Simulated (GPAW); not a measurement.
MgTe (F-43m): refractive index against wavelength

The refractive index of MgTe (F-43m) below the direct gap (2.43 eV on the mesh) is read from one computed spectrum, n = √(Re ε).

Symmetry: F-43m, No. 216, cubic system. The conventional cell has a = 6.464 Å, b = 6.464 Å, c = 6.464 Å, α = 90.00°, β = 90.00°, γ = 90.00°. Around Te on site d lie 4 Mg at 2.80 Å. Around Mg on site a lie 4 Te at 2.80 Å.

Method: GPAW 26.7.0, PBE, RPA, k-mesh 9×9×9, local fields up to 50 eV, Lorentzian half width 0.15 eV.

Launch of the response step: `OMP_NUM_THREADS=1 python df.py`. The run took 93 s, its band step included, on 1 thread of Arm Neoverse V2 (shared host).

```tsv
wavelength (nm)	photon energy E (eV)	n
3000	0.413	2.2298
2000	0.620	2.2377
1550	0.800	2.2475
1310	0.946	2.2575
1064	1.165	?
850	1.459	2.3101
```

In the single-oscillator model n² − 1 = E₀E_d/(E₀² − E²), so 1/(n² − 1) = E₀/E_d − E²/(E₀E_d) is linear in E².

Working, on the rows shown:

| x = E² (eV²) | y = 1/(n² − 1) |
| --- | --- |
| 0.170801 | 0.251762 |
| 0.384302 | 0.249545 |
| 0.639837 | 0.246837 |
| 0.895757 | 0.244122 |
| 2.12762 | 0.230597 |

Means: x̄ = 0.84366, ȳ = 0.24457. Σ(x − x̄)(y − ȳ) = -0.02555, Σ(x − x̄)² = 2.357. Slope = -0.02555 / 2.357 = -0.01084; intercept = ȳ − slope · x̄ = 0.25372. Turned back into n, the line misses the rows shown by at most 0.00043.

Q: Fill in the last column of the withheld row.

A: At x = 1.3578 the line gives y = 0.239, that is 2.2769. The run gave 2.2763, so the interpolation is off by 0.00057, 0.7 % of the range in the table.

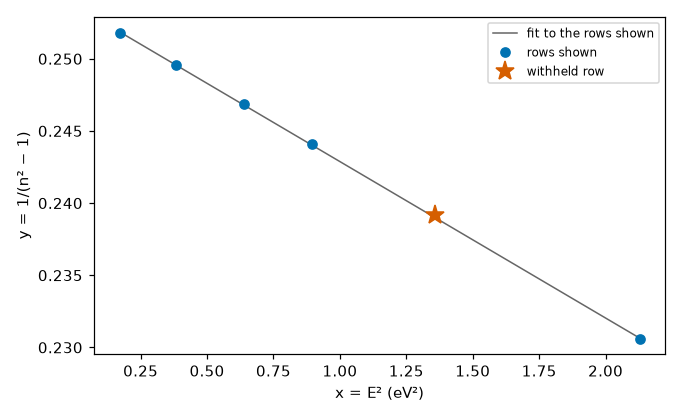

Refitted with all rows, the slope is -0.01082 and the intercept 0.25372. These give E₀ = √(intercept/−slope) = 4.84 eV and E_d = E₀/intercept = 19.1 eV; E₀ is 2.0 times the direct gap. The electronic limit at long wavelengths, without lattice vibrations, is n = √(1 + 1/intercept) = 2.223. Excitons are left out; PBE gaps are as a rule too small. The values come from a sum over the points of one k-mesh and carry its error, which grows as the direct gap shrinks. Spin-orbit coupling is left out.

[Logs are printed without paths, hosts, clocks, repeated set-up lines and the standing remarks that a program may print on its own settings, such as how far it seeks lower states.]
